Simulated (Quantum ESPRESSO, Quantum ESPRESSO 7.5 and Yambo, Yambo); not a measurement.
# Cu2O (Cuprite): G0W0 on several meshes in Yambo

Aim: the GW shift of Cu2O (Cuprite) against the k mesh.

Method: LDA and many-body steps on it, plane waves, in Quantum ESPRESSO 7.5 and Yambo 5.3.0.

The database entry behind the starting cell differs from later determinations by our own check (0.1 to 0.3 % short, probably kX units), so it need not match the best structure at ambient conditions.

In doubt: a PseudoDojo file used here is known to give poor structures and forces, which bears on pressures, cells, forces and phonons.

## (1) The starting structure

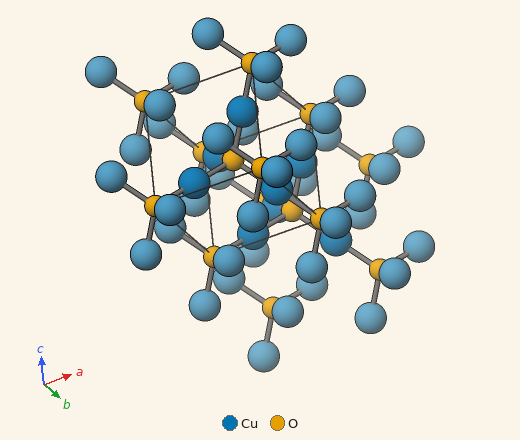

The starting structure, seen from a free direction (copper blue, oxygen orange). 1×2×1 cells are drawn. Some periodic images of atoms are drawn too.

As a file:

```cif
data_structure
_symmetry_space_group_name_H-M 'P 1'
_symmetry_Int_Tables_number 1
_cell_length_a 4.2600
_cell_length_b 4.2600
_cell_length_c 4.2600
_cell_angle_alpha 90.000
_cell_angle_beta 90.000
_cell_angle_gamma 90.000
_cell_volume 77.31
loop_
_atom_site_label
_atom_site_type_symbol
_atom_site_fract_x
_atom_site_fract_y
_atom_site_fract_z
_atom_site_occupancy
Cu1 Cu 0.25000 0.25000 0.25000 1
Cu2 Cu 0.25000 0.75000 0.75000 1
Cu3 Cu 0.75000 0.75000 0.25000 1
Cu4 Cu 0.75000 0.25000 0.75000 1
O5 O 0.00000 0.00000 0.00000 1
O6 O 0.50000 0.50000 0.50000 1
```

The cell and positions come from the Crystallography Open Database and are kept as given unless a step says otherwise.

## (2) Empty states on the mesh, 4×4×4 mesh, 366 bands

This step: Quantum ESPRESSO 7.5; DFT, LDA, plane waves, norm-conserving pseudopotentials.

The sums over transitions need many empty states on a uniform mesh; this step solves for them.

Contents of pw.in:

```
&control
  calculation = 'nscf'
  prefix = 'x'
  outdir = 'o'
  pseudo_dir = 'pseudo'
/
&system
  ibrav = 0
  nat = 6
  ntyp = 2
  ecutwfc = 76.0
  nbnd = 366
  force_symmorphic = .true.
/
&electrons
  conv_thr = 1e-9
  electron_maxstep = 80
  diago_full_acc = .true.
  diago_thr_init = 5e-6
/
ATOMIC_SPECIES
  Cu 63.546 Cu.upf
  O 15.999 O.upf
CELL_PARAMETERS angstrom
  4.2600000000 0.0000000000 0.0000000000
  0.0000000000 4.2600000000 0.0000000000
  0.0000000000 0.0000000000 4.2600000000
ATOMIC_POSITIONS crystal
  Cu 0.2500000000 0.2500000000 0.2500000000
  Cu 0.2500000000 0.7500000000 0.7500000000
  Cu 0.7500000000 0.7500000000 0.2500000000
  Cu 0.7500000000 0.2500000000 0.7500000000
  O 0.0000000000 0.0000000000 0.0000000000
  O 0.5000000000 0.5000000000 0.5000000000
K_POINTS automatic
  4 4 4 0 0 0
```

The run is started by

```sh
> OMP_NUM_THREADS=1 mpirun -n 8 pw.x -nk 4 -in pw.in > pw.out
```

What it wrote:

```text
Program PWSCF v.7.5 starts

     This program is part of the open-source Quantum ESPRESSO suite
     for quantum simulation of materials; please cite
         "P. Giannozzi et al., J. Phys.:Condens. Matter 21 395502 (2009);
         "P. Giannozzi et al., J. Phys.:Condens. Matter 29 465901 (2017);
         "P. Giannozzi et al., J. Chem. Phys. 152 154105 (2020);
     in publications or presentations arising from this work. More details at

     Atomic positions and unit cell read from directory:
     o/x.save/

     Message from routine setup:
[...]
38.2957  38.2957  38.3545  38.3545  38.6197  38.6197  41.9026  41.9026
     [... 34 further rows ...]
   147.5674 147.5674 147.7335 147.7335 148.0315 148.0315 148.9934 148.9934
   149.3288 149.3288 149.9315 149.9315 150.3369 150.3369

          k = 0.0000 0.2500 0.2500 (  5866 PWs)   bands (ev):

     [... further k-points ...]

     highest occupied, lowest unoccupied level (ev):    10.9200   11.4279

     XML data file, pseudopotentials, collected wavefunctions

=------------------------------------------------------------------------------=
   JOB DONE.
=------------------------------------------------------------------------------=
```

Wall time 54 s (8 MPI ranks of Arm Neoverse V1, shared host); peak memory 1.2 GiB.

This step gave:

* gap: 0.5079 eV
* k of the valence top: 0, 0, 0
* k of the conduction bottom: 0, 0, 0
* least direct gap: 0.5079 eV
* k points computed: 10
* lowest point of the top converged band, above the valence top: 139.4170 eV

On this mesh the gap is 0.508 eV.

The density comes from a self-consistent run that is not shown.

## (3) Conversion and set-up

This step: Yambo 5.3.0; conversion and set-up on LDA, plane waves, norm-conserving pseudopotentials.

The states are converted to the many-body program's format and the q mesh is built.

The run is started by

```sh
> (cd o/x.save; p2y > p2y.log; mv SAVE ../..); yambo > setup.log
```

What it wrote:

```text
 Yambo, version 5.3.0

 [02] CORE Variables Setup
 =========================

  [02.01] Unit cells
  ==================

  Cell kind             :  CUB
  Atoms in the cell     :  Cu  O
  number of Cu atoms    :   4
  number of O  atoms    :  2

  List of atomic masses
  Mass of Cu    :  63.54600
  Mass of O     :  15.99900

  List of atomic coordinates    : [cc]
  Cu1       :  2.012558  2.012558  2.012558  order 1
  Cu2       :  2.012558  6.037675  6.037675  order 2
  Cu3       :  6.037675  6.037675  2.012558  order 3
  Cu4       :  6.037675  2.012558  6.037675  order 4
[...]
IBZ Q-points                                      :  10
 BZ  Q-points                                      :   64

 K/Q-points units:
 rlu = crystal or reduced units; cc = cartesian coordinates; iku = interal k-units

 Q [ 1]         [rlu]:  0.000000  0.000000  0.000000
 Q [ 2]         [rlu]:  0.000000  0.000000  0.250000
 Q [ 3]         [rlu]:  0.000000  0.000000 -0.500000
[...]
Q [ 8]         [rlu]:  0.250000  0.250000 -0.500000
 Q [ 9]         [rlu]:  0.250000 -0.500000 -0.500000
 Q [10]         [rlu]: -0.500000 -0.500000 -0.500000

  [03.01] X indexes
  =================

   [03.01.01] Sigma indexes
   ========================

 [06] Game Over & Game summary
```

## (4) 4×4×4

Now the one-shot GW correction: screening in the RPA, then the self-energy of the levels asked for.

This step: G0W0 on LDA, plane waves, norm-conserving pseudopotentials.

Contents of gw2.in:

```
HF_and_locXC
gw0
dyson
ppa
em1d
rim_cut
RandQpts= 1000000
RandGvec= 1 RL
EXXRLvcs= 76 Ry
VXCRLvcs= 304 Ry
Chimod= "HARTREE"
% BndsRnXp
 1 | 175 |
%
NGsBlkXp= 10 Ry
% LongDrXp
 1 | 1 | 1 |
%
% GbndRnge
 1 | 175 |
%
DysSolver= "n"
ExtendOut
PPAPntXp= 27.21138 eV
% QPkrange
 1 | 1 | 43 | 46 |
%
```

The run is started by

```sh
> OMP_NUM_THREADS=1 mpirun -n 8 yambo -F gw2.in -J gw2 -C gw2 > gw2.log
```

What it wrote:

```text
 Yambo, version 5.3.0

 [02] CORE Variables Setup
 =========================

  [... cell, symmetries and grids as in the set-up ...]

  [02.05] Energies & Occupations
  ==============================

  [X] === General ===
  [X] Electronic Temperature                        :  0.000000  0.000000 [eV K]
  [X] Bosonic    Temperature                        :  0.000000  0.000000 [eV K]
  [X] Finite Temperature mode                       : no
  [X] El. density                                   :  0.11383E+25 [cm-3]
  [X] Fermi Level                                   :  10.91996 [eV]

  [X] === Gaps and Widths ===
  [X] Conduction Band Min                           :  0.507931 [eV]
  [X] Valence Band Max                              :  0.000000 [eV]
  [X] Filled Bands                                  :   44
  [X] Empty Bands                                   :    45   366
  [X] Direct Gap                                    :  0.507931 [eV]
  [X] Direct Gap localized at k                     :  1
  [X] Indirect Gap                                  :  0.507931 [eV]
  [X] Indirect Gap between kpts                     :  1  1
  [X] Last valence band width                       :  0.668997 [eV]
  [X] 1st conduction band width                     :  1.887473 [eV]

 [03] Transferred momenta grid and indexing
 ==========================================

 IBZ Q-points                                      :  10
 BZ  Q-points                                      :   64

 K/Q-points units:
 rlu = crystal or reduced units; cc = cartesian coordinates; iku = interal k-units

 Q [ 1]         [rlu]:  0.000000  0.000000  0.000000
 Q [ 2]         [rlu]:  0.000000  0.000000  0.250000
 Q [ 3]         [rlu]:  0.000000  0.000000 -0.500000
 Q [ 4]         [rlu]:  0.000000  0.250000  0.250000
 Q [ 5]         [rlu]:  0.000000  0.250000 -0.500000
 Q [ 6]         [rlu]:  0.000000 -0.500000 -0.500000
 Q [ 7]         [rlu]:  0.250000  0.250000  0.250000
 Q [ 8]         [rlu]:  0.250000  0.250000 -0.500000
 Q [ 9]         [rlu]:  0.250000 -0.500000 -0.500000
 Q [10]         [rlu]: -0.500000 -0.500000 -0.500000

 [04] Coloumb potential Random Integration (RIM)
 ===============================================

  [04.01] RIM initialization
  ==========================

  * Diagonal components only detected *

  8 x (sBL volume)        :  0.059433 [a.u.]
  sBZ random points       :  1000000
  Points outside the sBZ  :   7992674
  RL volume               :  0.475460 [a.u.]
  Integrated volume       :  0.475896 [a.u.]

  [04.02] RIM integrals
  =====================

  Gamma point sphere radius             :  0.070788 [a.u.]
  Points outside the sphere             :   799758
  [Int_sBZ(q=0) 1/q^2]*(Vol_sBZ)^(-1/3) =:  7.677921
                                 should be <:  7.795600

  Summary of Coulomb integrals for non-metallic bands |Q|[au] RIM/Bare

  Q [1] 0.100000E-4 0.984904 * Q [2] 0.195124 1.050352
  Q [4] 0.275947 1.049366 * Q [7] 0.337965 1.034451
  Q [3] 0.390249 1.019613 * Q [5] 0.436311 1.017741
  Q [8] 0.477955 1.015471 * Q [6] 0.551895 1.012059
  Q [9] 0.585373 1.010860 * Q [10] 0.675930 1.008585

 [WARNING] [Xp] User bands 1-175 break level degeneracy

 [05] Dipoles
 ============

  [05.01] Setup: observables and procedures
  =========================================

  [WARNING] [x,Vnl] slows the Dipoles computation. To neglect it rename the ns.kb_pp file

 [06] Dynamic Dielectric Matrix (PPA)
 ====================================

 [SLK-Inversion]  Pools        :  2
 [SLK-Inversion]  BLACS grid   :  2  2

 [WR./gw2//ndb.pp]---------------------------------------------------------------
  Brillouin Zone Q/K grids (IBZ/BZ)                :   10   64   10   64
  RL vectors                                       :   7153 [WF]
  Coulomb cutoff potential                         : none
  Electronic Temperature                           :  0.000000 [K]
  Bosonic    Temperature                           :  0.000000 [K]
  PPA    diel. fun.  energies                      : Slater exchange(X)+Perdew & Wang(C)
  wavefunctions                                    : Slater exchange(X)+Perdew & Wang(C)
  Global Gauge                                     : length
  X matrix size                                    :  305
  X band range                                     :    1  175
  X e/h energy range                               : -1.000000 -1.000000 [eV]
  X Time ordering                                  : R
  X Hxc Kernel                                     : HARTREE
  X Drude frequency                                :  0.000000  0.000000
  X poles                                          :  100.0000 [o/o]
  RL vectors in the sum                            :   7153
  [r,Vnl] included                                 : yes
  Field direction                                  :  0.577350E-5  0.577350E-5  0.577350E-5
  BZ energy Double Grid                            : no
  BZ energy DbGd points                            : 0
  BZ Q point size factor                           : -1.000000
  X Optical Averaged directions                    : none

 [07] Local Exchange-Correlation + Non-Local Fock
 ================================================

 [VXC] Plane waves :   46753
 [EXS] Plane waves :   5887

 QP @ state[ 1 ] K range:  1  1
 QP @ state[ 1 ] b range:   43   46

 [xc] Functional : Slater exchange(X)+Perdew & Wang(C)
 [xc] LIBXC used to calculate xc functional
  PP Number of Atomic Species                      :  2
  NLCC RL compoments                               :   46753
  PP Number of Atomic Species                      :  2
  NLCC RL compoments                               :   46753

 [xc] E_xc :  -76.19107 [Ha]
      E_xc :  -152.3821 [Ry]

  Local XC kind (lXC) : Slater exchange(X)+Perdew & Wang(C)
  Non-Local XC kind (nlXC) : Hartree-Fock

  Corrections @ K [1] :  [eV]
 <43|nlXC|43> = -35.18527 -0.28159E-17 <43|lXC|43> = -29.28834  0.10031E-15
 <44|nlXC|44> = -35.18525  0.47656E-18 <44|lXC|44> = -29.28834 -0.18882E-15
 <45|nlXC|45> = -25.55016  0.49108E-18 <45|lXC|45> = -27.93615  0.75527E-15
 <46|nlXC|46> = -6.565774  0.22951E-17 <46|lXC|46> = -10.40199  0.000000

 [08] Dyson equation: Newton solver
 ==================================

  [08.01] G0W0 (W PPA)
  ====================

  [  GW  ] Bands range     :    1  175
  [GW/PPA] G damping       :  0.100000 [eV]

  QP @ state[ 1 ] K range:  1  1
  QP @ state[ 1 ] b range:   43   46

   Sc/G bands                                       :    1  175
   Sc/G damping                                     :  0.100000 ev
   Sc bands terminator                              : no
   Sx RL components                                 :   5887

   QP @ state[ 1 ] K range                          :  1  1
   QP @ state[ 1 ] b range                          :   43   46
   GF energies kind                                 : Slater exchange(X)+Perdew & Wang(C)
   GF WF`s kind                                     : Slater exchange(X)+Perdew & Wang(C)
   Xs energies kind                                 : Slater exchange(X)+Perdew & Wang(C)
   Xs WF`s kind                                     : Slater exchange(X)+Perdew & Wang(C)

 [11] Game Over & Game summary
```

Numbers from this step:

```yaml
g0w0_gap_on_the_points_computed: 1.359 eV
starting_gap_on_the_mesh: 0.5079 eV
k_of_the_valence_top: 0, 0, 0
k_of_the_conduction_bottom: 0, 0, 0
least_direct_g0w0_gap_on_the_computed_points: 1.359 eV
z_at_the_valence_top: 0.7342
z_at_the_conduction_bottom: 0.7426
```

The gap on the mesh goes from 0.51 eV to 1.36 eV, a correction of +0.85 eV.

## (5) Empty states on the mesh, 2×2×2 mesh, 175 bands

This step: Quantum ESPRESSO 7.5; DFT, LDA, plane waves, norm-conserving pseudopotentials.

pw.in: that of step 2 with these lines changed.

```diff
@@ -11,3 +11,3 @@
   ecutwfc = 76.0
-  nbnd = 366
+  nbnd = 175
   force_symmorphic = .true.
@@ -35,2 +35,2 @@
 K_POINTS automatic
-  4 4 4 0 0 0
+  2 2 2 0 0 0
```

The run is started by

```sh
> OMP_NUM_THREADS=1 mpirun -n 8 pw.x -nk 4 -in pw.in > pw.out
```

What it wrote:

```text
[banner, memory and clock lines left out]
Program PWSCF v.7.5 starts

     Atomic positions and unit cell read from directory:
     o/x.save/

     Message from routine setup:
     using ibrav=0 with symmetry is DISCOURAGED, use correct ibrav instead

     bravais-lattice index     =            0
     lattice parameter (alat)  =       8.0502  a.u.
     unit-cell volume          =     521.7055 (a.u.)^3
     number of atoms/cell      =            6
     number of atomic types    =            2
     number of electrons       =        88.00
[...]
84.3547  84.3547  85.5294  85.5294  85.6858  85.6858  86.0118

          k = 0.0000-0.5000-0.5000 (  5856 PWs)   bands (ev):

  -100.3326-100.3326-100.3325-100.3325 -58.3678 -58.3678 -58.3597 -58.3597
[...]
36.1302  36.1302  37.4263  37.4263  38.9793  38.9793  39.0690  39.0690
     [... 10 further rows ...]
    80.6217  80.6217  80.6942  80.6942  81.3639  81.3639  82.2347  82.2347
    83.0543  83.0543  83.5040  83.5040  83.5151  83.5151  84.7348

          k =-0.5000-0.5000-0.5000 (  5904 PWs)   bands (ev):

     highest occupied, lowest unoccupied level (ev):    10.9200   11.4279

     XML data file, pseudopotentials, collected wavefunctions
```

Wall time 5.7 s (8 MPI ranks); peak memory 0.75 GiB.

This step gave:

* gap: 0.5079 eV
* k of the valence top: 0, 0, 0
* k of the conduction bottom: 0, 0, 0
* least direct gap: 0.5079 eV
* k points computed: 4
* lowest point of the top converged band, above the valence top: 72.5853 eV

On this mesh the gap is 0.508 eV.

[end of part 1 of 2]

[Paths, hosts, dates, memory and timing lines, banners, echoed tables and standing remarks are left out of the program output.]

[Logs are printed without paths, hosts, clocks, repeated set-up lines and the standing remarks that a program may print on its own settings, such as how far it seeks lower states.]

[Runs of the session that timed out or met a known fault of the program may be left out.]

[Hosts, paths, dates, database ids (printed as entryN), source tags and the programs' standing remarks are cut or masked in the printed files.]
